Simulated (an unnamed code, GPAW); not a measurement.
# Polarisability and absorbance of two-dimensional MoSe2 (model structure)

A sheet has no bulk dielectric constant, so the results for MoSe2 (model structure) are given per area. The structure is a model built here, which may or may not match a known phase. The cell is first relaxed with the unnamed code.

Program: GPAW 26.7.0. Level of theory: DFT, PBE, plane-wave PAW (GPAW data sets), scalar-relativistic, RPA, optical limit. Results are calculated unless marked as measured.

## (1) The starting structure

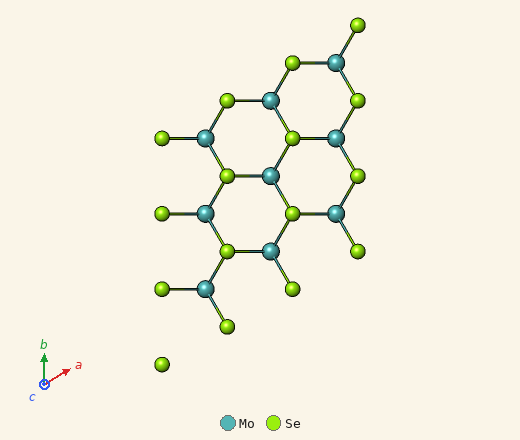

Start, viewed from above; molybdenum teal, selenium green. 3×3×1 cells are drawn. Bonds to atoms that aren't drawn are left out. Some periodic images of atoms are drawn too.

The cell holds 3 atoms: 1 Mo and 2 Se. Cell: a = 3.394 Å, b = 3.394 Å, c = 30.419 Å, α = 90.0°, β = 90.0°, γ = 60.0°. All S replaced by Se in a single layer of MoS2. Vacuum lies along c. The height across the vacuum is the one that the program set for its solve, not the one typed.

## (2) Relaxation

Spectra hang on bond lengths, so the cell is first brought to its minimum.

This step: DFT, PBE, plane-wave PAW, default files, scalar-relativistic, relaxation (unnamed code).

Contents of input.yaml:

```yaml
crystal:
  lattice:
    - [3.3943956057, 0.0, 0.0]
    - [1.6971978029, 2.939632825, 0.0]
    - [0.0, 0.0, 19.08115]
  atoms:
    - { symbol: Mo, position: [0.6666666667, 0.6666666667, 0.5001731] }
    - { symbol: Se, position: [0.0, 0.0, 0.41327313] }
    - { symbol: Se, position: [0.0, 0.0, 0.58672687] }
  periodic: [true, true, false]
kpoints:
  mp_grid: { grid: [8, 8, 1] }
scf:
  occupations: { method: fermi_dirac, width: 0.05 }
hamiltonian:
  xc: pbe
output:
  forces: true
  stress: true
relax:
  f_tol: 0.02
  max_steps: 50
  cell: {}
```

On the command line:

```bash
$ dft run input.yaml --threads 1 --pin off --max-ram 4096MiB --backend cpu --events-out ev --progress --plain --runs-dir out
```

Numbers of over 12 decimals in the logs are rounded to 6 here.

Log:

```text
Warning: crystal.periodic: the lattice vector that does not repeat stood 0.000° off the slab's normal, 19.081 Å along it as the deck builds it. The run solves the slab on a vector along the normal, 30.419 Å long, with every atom where it was (on the deck's vector they left 15.77 Å outside them, and the widest stretch free of ions among them is 1.66 Å). A fractional position that the run reports is one of the run's ce [...]
crystal.periodic: the lattice vector that does not repeat stood 0.000° off the slab's normal, 19.081 Å along it as the deck builds it. The run solves the slab on a vector along the normal, 30.419 Å long, with every atom where it was (on the deck's vector they left 15.77 Å outside them, and the widest stretch free of ions among them is 1.66 Å). A fractional position that the run reports is one of the run's cell, which [...]
Engine: dft, aarch64-unknown-linux-gnu
Pseudopotentials: kind: paw
Pseudopotential: Mo, paw, valence charge 14, recommended cutoff 420 eV (normal), Mo.paw
Pseudopotential: Se, paw, valence charge 16, recommended cutoff 420 eV (normal), Se.paw
Functional definition: PBE
  parameter kappa = 0.804
  parameter beta = 0.066725
  exchange = pbe_x(kappa = kappa, mu = beta*pi^2/3)
  correlation = pbe_c(beta = beta)
Crystal: 3 atoms, lattice volume = 303.533 Å³
Basis set: ecut = 420 eV, 5957 PW (Γ), exchange–correlation on 48×48×432 points (8 copies of the dense FFT grid, shifted against one another)
Bands: 28, of which v1, the nominal top of the filled ones, is band 23 counted from 1 (22 counted from 0)
Symmetry: 6 space group operations
Space group: P3m1 (ITA 156), of the structure as read, at distance tolerance 6.7e-5 Å
k-points: 10 of 64 (time reversal used)
Non-local potential: Mo, projectors of the file, l = 0: 3, l = 1: 2, l = 2: 2, l = 3: 1
Non-local potential: Se, projectors of the file, l = 0: 2, l = 1: 2, l = 2: 3, l = 3: 1
PAW form: soft (Blöchl's): semilocal exchange-correlation on the pseudo side does not see the compensation charge
PAW one-centre angular grid: Mo, 590 points (default); XC on 64 Gauss nodes
PAW one-centre angular grid: Se, 590 points (default); XC on 64 Gauss nodes
Initial density: superposition of atomic densities (neutral atoms: chi_scale 0, normalization atom), corrected by the library's trained network
Initial wavefunctions: pseudopotential atomic-orbital guess
Functional: x = pbe(κ = 0.804, μ = 0.219515), c = pbe(β = 0.066725)
SCF iter   1: F=—  HF=-15896.181257 eV  |F-HF|=—  |Δ(HF+E_count)|=         —  Δρ=2.14e-3  dr2=5.47e-3  ethr=1.77e-3  ⟨swp⟩=13.5  Hψ=1828  notcnv=0
preconditioner: auto → Resta (q_TF=auto, 1.992 Å⁻¹)  ε∞=2.3  [insulator: Δε(μ)=1.456 eV  Ē_g=8.079 eV  σ=0.050 eV  W_gap=1.00  n_scr=18 (ndim 8)  ℏωp=9.0 eV  f_vac=0.768  D(μ)=0.00/eV (n_scr^D=0)  ε∞_Penn≈2.3  vacuum switching on, ρ_ref=4.7e-3 e/Å³]
SCF iter   2: F=—  HF=-15896.183602 eV  |F-HF|=—  |Δ(HF+E_count)|=   2.34e-3  Δρ=1.19e-3  dr2=1.78e-3  ethr=1.19e-5  ⟨swp⟩=3.8  Hψ=758  notcnv=0  defer=2
SCF iter   3: F=—  HF=-15896.185798 eV  |F-HF|=—  |Δ(HF+E_count)|=   2.20e-3  Δρ=7.52e-4  dr2=2.97e-3  ethr=3.86e-6  ⟨swp⟩=3.0  Hψ=426  notcnv=0  defer=2
SCF iter   4: F=—  HF=-15896.185888 eV  |F-HF|=—  |Δ(HF+E_count)|=   9.03e-5  Δρ=1.88e-4  dr2=1.72e-4  ethr=3.86e-6  ⟨swp⟩=2.9  Hψ=406  notcnv=0  defer=2
SCF iter   5: F=—  HF=-15896.185920 eV  |F-HF|=—  |Δ(HF+E_count)|=   3.24e-5  Δρ=4.21e-5  dr2=2.77e-5  ethr=3.74e-7  ⟨swp⟩=3.2  Hψ=489  notcnv=0  defer=2
SCF iter   6: F=—  HF=-15896.185904 eV  |F-HF|=—  |Δ(HF+E_count)|=   1.64e-5  Δρ=2.24e-5  dr2=1.01e-6  ethr=6.01e-8  ⟨swp⟩=2.6  Hψ=381  notcnv=0  defer=2
SCF iter   7: F=-15896.185905 eV  HF=-15896.185905 eV  |F-HF|=1.53e-8  |Δ(HF+E_count)|=   1.15e-6  Δρ=4.63e-6  dr2=7.99e-8  ethr=2.17e-10  ⟨swp⟩=5.9  Hψ=1568  notcnv=0
SCF 1 converged in 7 iterations: F = -15896.185905 eV  dr2 = 7.99e-8
  greatest PAW one-centre occupation: 1.000 electrons in one spin orbital (limit 2), on the Se atom at site 2 (counted from 0), in its partial waves of l = 2
relax step   1: F+E_penalty+E_count = -15896.18590511 eV  Δ(F+E_penalty+E_count) = +0.000e0 eV  max|allowed force component| = 2.094e-1 eV/Å  Δτ_max = 0.0000 Å  P = -3.057 N/m  Ω = 303.533 Å³  fix = [c, alpha, beta]  reactions: c -0.000 N/m  (7 SCF iters, dr2 threshold 1.00e-7 eV, accepted)
Crystal: 3 atoms, lattice volume = 286.546 Å³
Basis set: ecut = 420 eV, 5705 PW (Γ), exchange–correlation on 48×48×432 points (8 copies of the dense FFT grid, shifted against one another)
Initial density: handed on by an earlier stage of this run
Initial wavefunctions: those handed on with the density
iter 1 solved again at ethr=4.51e-5 eV; its pass at ethr=3.10e-3 eV (dr2=2.07e-2 eV) is discarded
SCF iter   1: F=—  HF=-15896.227266 eV  |F-HF|=—  |Δ(HF+E_count)|=         —  Δρ=1.49e-3  dr2=2.27e-2  ethr=4.51e-5  ⟨swp⟩=3.1  Hψ=2005  notcnv=0
preconditioner: auto → Resta (q_TF=auto, 2.011 Å⁻¹)  ε∞=2.2  [insulator: Δε(μ)=1.762 eV  Ē_g=8.337 eV  σ=0.050 eV  W_gap=1.00  n_scr=18 (ndim 8)  ℏωp=9.3 eV  f_vac=0.766  D(μ)=0.00/eV (n_scr^D=0)  ε∞_Penn≈2.2  vacuum switching on, ρ_ref=5.0e-3 e/Å³]
SCF iter   2: F=—  HF=-15896.224949 eV  |F-HF|=—  |Δ(HF+E_count)|=   2.32e-3  Δρ=1.57e-3  dr2=1.57e-2  ethr=4.51e-5  ⟨swp⟩=3.1  Hψ=451  notcnv=0
SCF iter   3: F=—  HF=-15896.223516 eV  |F-HF|=—  |Δ(HF+E_count)|=   1.43e-3  Δρ=6.81e-4  dr2=4.08e-3  ethr=3.41e-5  ⟨swp⟩=2.6  Hψ=398  notcnv=0
SCF iter   4: F=—  HF=-15896.223188 eV  |F-HF|=—  |Δ(HF+E_count)|=   3.28e-4  Δρ=3.39e-4  dr2=7.98e-4  ethr=8.87e-6  ⟨swp⟩=2.2  Hψ=341  notcnv=0
SCF iter   5: F=—  HF=-15896.223220 eV  |F-HF|=—  |Δ(HF+E_count)|=   3.19e-5  Δρ=1.96e-4  dr2=9.27e-4  ethr=1.73e-6  ⟨swp⟩=3.1  Hψ=407  notcnv=0
SCF iter   6: F=—  HF=-15896.223155 eV  |F-HF|=—  |Δ(HF+E_count)|=   6.52e-5  Δρ=3.90e-5  dr2=1.55e-5  ethr=1.73e-6  ⟨swp⟩=1.8  Hψ=300  notcnv=0
SCF iter   7: F=—  HF=-15896.223145 eV  |F-HF|=—  |Δ(HF+E_count)|=   9.93e-6  Δρ=2.16e-5  dr2=2.49e-6  ethr=3.37e-8  ⟨swp⟩=3.0  Hψ=563  notcnv=0
SCF iter   8: F=-15896.223145 eV  HF=-15896.223145 eV  |F-HF|=1.26e-7  |Δ(HF+E_count)|=   1.90e-7  Δρ=7.74e-6  dr2=2.67e-7  ethr=6.52e-10  ⟨swp⟩=5.2  Hψ=1488  notcnv=0
SCF 2 converged in 8 iterations: F = -15896.223145 eV  dr2 = 2.67e-7
  greatest PAW one-centre occupation: 1.000 electrons in one spin orbital (limit 2), on the Se atom at site 1 (counted from 0), in its partial waves of l = 2
relax step   2: F+E_penalty+E_count = -15896.22314467 eV  Δ(F+E_penalty+E_count) = -3.724e-2 eV  max|allowed force component| = 9.015e-2 eV/Å  Δτ_max = 0.0264 Å  P = +0.831 N/m  Ω = 286.546 Å³  energy of the carried Pulay correction = +4.399e-4 eV  fix = [c, alpha, beta]  reactions: c +0.000 N/m  (8 SCF iters, dr2 threshold 3.00e-7 eV, accepted)
Crystal: 3 atoms, lattice volume = 290.755 Å³
Basis set: ecut = 420 eV, 5777 PW (Γ), exchange–correlation on 48×48×432 points (8 copies of the dense FFT grid, shifted against one another)
iter 1 solved again at ethr=3.48e-6 eV; its pass at ethr=3.10e-3 eV (dr2=1.60e-3 eV) is discarded
SCF iter   1: F=—  HF=-15896.226793 eV  |F-HF|=—  |Δ(HF+E_count)|=         —  Δρ=5.73e-4  dr2=1.44e-3  ethr=3.48e-6  ⟨swp⟩=3.7  Hψ=2009  notcnv=0
preconditioner: auto → Resta (q_TF=auto, 2.006 Å⁻¹)  ε∞=2.2  [insulator: Δε(μ)=1.678 eV  Ē_g=8.284 eV  σ=0.050 eV  W_gap=1.00  n_scr=18 (ndim 8)  ℏωp=9.2 eV  f_vac=0.768  D(μ)=0.00/eV (n_scr^D=0)  ε∞_Penn≈2.2  vacuum switching on, ρ_ref=5.0e-3 e/Å³]
SCF iter   2: F=—  HF=-15896.226470 eV  |F-HF|=—  |Δ(HF+E_count)|=   3.23e-4  Δρ=2.81e-4  dr2=4.18e-4  ethr=3.12e-6  ⟨swp⟩=3.0  Hψ=428  notcnv=0
SCF iter   3: F=—  HF=-15896.226538 eV  |F-HF|=—  |Δ(HF+E_count)|=   6.72e-5  Δρ=2.22e-4  dr2=1.18e-3  ethr=9.09e-7  ⟨swp⟩=3.4  Hψ=476  notcnv=0  recentre
SCF iter   4: F=—  HF=-15896.226439 eV  |F-HF|=—  |Δ(HF+E_count)|=   9.85e-5  Δρ=8.66e-5  dr2=2.51e-5  ethr=9.09e-7  ⟨swp⟩=2.6  Hψ=341  notcnv=0
SCF iter   5: F=—  HF=-15896.226429 eV  |F-HF|=—  |Δ(HF+E_count)|=   9.98e-6  Δρ=7.19e-5  dr2=4.46e-5  ethr=5.47e-8  ⟨swp⟩=3.3  Hψ=550  notcnv=0
SCF iter   6: F=—  HF=-15896.226424 eV  |F-HF|=—  |Δ(HF+E_count)|=   5.24e-6  Δρ=1.09e-5  dr2=6.32e-7  ethr=5.47e-8  ⟨swp⟩=2.8  Hψ=362  notcnv=0
SCF iter   7: F=-15896.226424 eV  HF=-15896.226424 eV  |F-HF|=5.04e-8  |Δ(HF+E_count)|=   4.57e-8  Δρ=3.24e-6  dr2=3.81e-8  ethr=6.52e-10  ⟨swp⟩=7.3  Hψ=1255  notcnv=0
SCF 3 converged in 7 iterations: F = -15896.226424 eV  dr2 = 3.81e-8
relax step   3: F+E_penalty+E_count = -15896.22642379 eV  Δ(F+E_penalty+E_count) = -3.279e-3 eV  max|allowed force component| = 8.881e-2 eV/Å  Δτ_max = 0.0169 Å  P = +0.045 N/m  Ω = 290.755 Å³  energy of the carried Pulay correction = +3.286e-4 eV  fix = [c, alpha, beta]  reactions: c +0.000 N/m  (7 SCF iters, dr2 threshold 3.00e-7 eV, accepted)
[...]
relax step   4: F+E_penalty+E_count = -15896.22676623 eV  Δ(F+E_penalty+E_count) = -3.424e-4 eV  max|allowed force component| = 2.373e-2 eV/Å  Δτ_max = 0.0068 Å  P = -0.081 N/m  Ω = 290.510 Å³  energy of the carried Pulay correction = +3.350e-4 eV  fix = [c, alpha, beta]  reactions: c -0.000 N/m  (7 SCF iters, dr2 threshold 3.00e-7 eV, accepted)
[...]
relax step   5: F+E_penalty+E_count = -15896.22681016 eV  Δ(F+E_penalty+E_count) = -4.393e-5 eV  max|allowed force component| = 3.174e-4 eV/Å  Δτ_max = 0.0011 Å  P = -0.000 N/m  Ω = 290.355 Å³  energy of the carried Pulay correction = +3.391e-4 eV  fix = [c, alpha, beta]  reactions: c -0.000 N/m  (4 SCF iters, dr2 threshold 3.52e-8 eV, accepted)
Initial wavefunctions: pseudopotential atomic-orbital guess (no wavefunctions were taken with the density)
iter 1 solved again at ethr=4.65e-7 eV; its pass at ethr=3.10e-3 eV (dr2=2.14e-4 eV) is discarded
SCF iter   1: F=—  HF=-15896.226462 eV  |F-HF|=—  |Δ(HF+E_count)|=         —  Δρ=2.65e-5  dr2=3.10e-7  ethr=4.65e-7  ⟨swp⟩=6.1  Hψ=2958  notcnv=0
eigensolver tolerance schedule: the retry pair's looser diagonalisation over-reported the residual by 687.93 of it (diagonalisation noise at 0.11 of the residual, at the tolerance the schedule requests for it); recorded, not acted on — ethr = c·dr2/N_el stays at c = 1.0e-1
preconditioner: auto → Resta (q_TF=auto, 2.007 Å⁻¹)  ε∞=2.2  [insulator: Δε(μ)=1.693 eV  Ē_g=8.281 eV  σ=0.050 eV  W_gap=1.00  n_scr=18 (ndim 8)  ℏωp=9.2 eV  f_vac=0.767  D(μ)=0.00/eV (n_scr^D=0)  ε∞_Penn≈2.2  vacuum switching on, ρ_ref=5.0e-3 e/Å³]
SCF iter   2: F=—  HF=-15896.226448 eV  |F-HF|=—  |Δ(HF+E_count)|=   1.41e-5  Δρ=1.39e-5  dr2=1.08e-7  ethr=6.74e-10  ⟨swp⟩=5.1  Hψ=811  notcnv=0
SCF iter   3: F=—  HF=-15896.226448 eV  |F-HF|=—  |Δ(HF+E_count)|=   1.03e-7  Δρ=4.95e-6  dr2=4.21e-7  ethr=2.35e-10  ⟨swp⟩=2.9  Hψ=580  notcnv=0  recentre
SCF iter   4: F=—  HF=-15896.226448 eV  |F-HF|=—  |Δ(HF+E_count)|=   3.04e-8  Δρ=2.71e-6  dr2=2.21e-8  ethr=2.35e-10  ⟨swp⟩=3.0  Hψ=402  notcnv=0
SCF iter   5: F=—  HF=-15896.226448 eV  |F-HF|=—  |Δ(HF+E_count)|=   3.21e-9  Δρ=4.71e-7  dr2=1.09e-9  ethr=4.80e-11  ⟨swp⟩=2.8  Hψ=412  notcnv=0
SCF iter   6: F=—  HF=-15896.226448 eV  |F-HF|=—  |Δ(HF+E_count)|=  3.69e-10  Δρ=3.70e-7  dr2=6.75e-10  ethr=2.37e-12  ⟨swp⟩=3.8  Hψ=495  notcnv=0
SCF iter   7: F=—  HF=-15896.226448 eV  |F-HF|=—  |Δ(HF+E_count)|=  2.15e-10  Δρ=1.79e-7  dr2=1.37e-10  ethr=1.47e-12  ⟨swp⟩=1.7  Hψ=324  notcnv=0
SCF iter   8: F=-15896.226448 eV  HF=-15896.226448 eV  |F-HF|=1.11e-10  |Δ(HF+E_count)|=  1.91e-10  Δρ=3.59e-8  dr2=8.55e-12  ethr=1.00e-12  ⟨swp⟩=9.1  Hψ=1816  notcnv=0
SCF 6 converged in 8 iterations: F = -15896.226448 eV  dr2 = 8.55e-12
relax step   6: F+E_penalty+E_count = -15896.22644760 eV  Δ(F+E_penalty+E_count) = +3.626e-4 eV  max|allowed force component| = 3.303e-4 eV/Å  Δτ_max = 0.0000 Å  P = +0.001 N/m  Ω = 290.355 Å³  fix = [c, alpha, beta]  reactions: c +0.000 N/m  stress off target by 8.64e-4 N/m on what of the cell is left free  SCF on the basis re-selected at this cell (its energy is not comparable with the rows above)  (8 SCF iters)
basis re-selected at this cell: Δ(F+E_penalty+E_count) = +3.626e-4 eV, ΔP = +0.001 N/m vs the last step (what re-selecting the basis moved, of the pressure what is left beyond the Pulay correction that the steps carried, after the strain that the cell walked since its last selection, with what the two solves' SCF thresholds leave and, on support functions, any second-order correction that the steps lacked; it is no m [...]
SCF converged after 8 iterations
Free energy (F): -15896.226448 eV
Harris-Foulkes:  -15896.226448 eV  (|F-HF|=1.11e-10)
Internal energy: -15896.226448 eV  (E = F + TS)
E sigma→0 (E₀):  -15896.226448 eV
Entropy (-TS):   -0.000000 eV (-0.000 meV/atom)
Fermi energy:    -4.585996 eV
--- Per-component energies (eV) ---
  E_band       = -1611.344111
  E_kinetic    = 678.047633
  E_local      = -124055.489259  (includes V_loc(G=0)·N_el)
  E_nonlocal   = -1047.949069
  E_hartree    = 61473.175817
  E_xc         = -392.171921
  E_vxc        = -425.729405  (∫ρ·V_xc dr)
  E_paw        = -7024.175816  (= ΣΔE_a)
  E_vpaw       = 293.425123  (= ΣTr[D̂ρ^β])
  E_aug_tail   = -0.001127  (compensation charges beyond the density's cutoff)
  E_ewald      = 54472.337294
  E_smearing   = -0.000000  (= −TS)
  E_closure    = 0.000000  (closes the sum)
  Σ components = -15896.226448   (vs F -15896.226448, Δ=0.00e0)
--- Forces (eV/Å), atoms counted from 1 ---
  atom   1  Mo    -0.00000000     0.00000000    -0.00033044
  atom   2  Se    -0.00000000    -0.00000000     0.00023041
  atom   3  Se    -0.00000000    -0.00000000     0.00009966
  max |Σ_I F_I| component: 3.65e-7 eV/Å
--- 2D stress c σ (N/m, compression-positive) ---
        0.000864       0.000000      -0.000000
        0.000000       0.000864      -0.000000
       -0.000000      -0.000000       0.000000
  P = ½ c Tr σ = 0.0009 N/m
--- Relaxed structure (5 steps of the walk, 5 accepted, 1 SCFs on fresh bases) ---
  F+E_penalty+E_count = -15896.22644760 eV   max|allowed force component| = 3.303e-4 eV/Å   (the final SCF, on the basis selected at the relaxed cell)
  cell:  # Å, volume = 290.3554 Å³
    - [3.319895, -2.823384855621728e-11, 0]
    - [1.659948, 2.875113, 0]
    - [0, 0, 30.419393662002]
  atoms:
    - { symbol: Mo, position: [0.666667, 0.666667, 0.313671] }
    - { symbol: Se, position: [2.442698103742808e-17, 2.491626450074972e-17, 0.258808] }
    - { symbol: Se, position: [2.4957685500584618e-17, 2.4385560037593187e-17, 0.368534] }
```

Run time: 30 s. Hardware: 1 thread of Arm Neoverse V2, shared host; peak memory 0.45 GiB.

With the open boundary the program solves in a cell lengthened to 30.4 Å along the normal; volumes below are of that cell.

The steps of the relaxation:

```tsv
step	energy less that of the first step (eV)	largest force component (eV/Å)	volume (Å³)
1	0.0000	0.2094	303.53
2	-0.0372	0.0901	286.55
3	-0.0405	0.0888	290.75
4	-0.0409	0.0237	290.51
5	-0.0409	0.0003	290.36
6*	-0.0405	0.0003	290.36
```

Relaxation steps marked * repeat the geometry before them on a plane-wave basis chosen anew for their cell, so energy and pressure can jump there.

The run keeps the 6 symmetry operations that it works with, so distortions that break them were not tested.

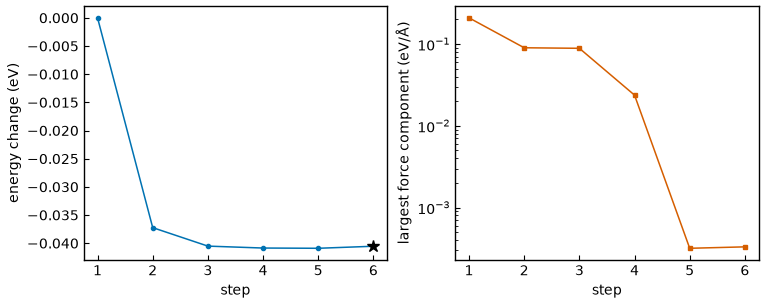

Energy and largest force along the relaxation. Stars mark steps on a basis chosen anew.

```tsv
cell as run	before	after	change
a (Å)	3.394	3.320	-2.2 %
b (Å)	3.394	3.320	-2.2 %
```

The atoms that moved most (Å, along periodic axes as changes of fractional coordinates times the final cell, across vacuum about the mean position):

```tsv
atom	dx	dy	dz	length
Se3	0.000	0.000	0.015	0.015
Se2	0.000	0.000	-0.013	0.013
```

Final coordinates:

```cif
data_structure
_symmetry_space_group_name_H-M 'P 1'
_symmetry_Int_Tables_number 1
_cell_length_a 3.3199
_cell_length_b 3.3199
_cell_length_c 30.4194
_cell_angle_alpha 90.000
_cell_angle_beta 90.000
_cell_angle_gamma 60.000
_cell_volume 290.36
loop_
_atom_site_label
_atom_site_type_symbol
_atom_site_fract_x
_atom_site_fract_y
_atom_site_fract_z
_atom_site_occupancy
Mo1 Mo 0.66667 0.66667 0.31367 1
Se2 Se 0.00000 0.00000 0.25881 1
Se3 Se 0.00000 0.00000 0.36853 1
```

The relaxation ends with a largest force component of 3.3e-4 eV/Å.

[end of part 1 of 2]

[Machine, clock and banner lines and Python warnings are left out of the logs.]

[Logs are printed without paths, hosts, clocks, repeated set-up lines and the standing remarks that a program may print on its own settings, such as how far it seeks lower states.]

[Hosts, paths, dates, database ids (printed as entryN), source tags and the programs' standing remarks are cut or masked in the printed files.]
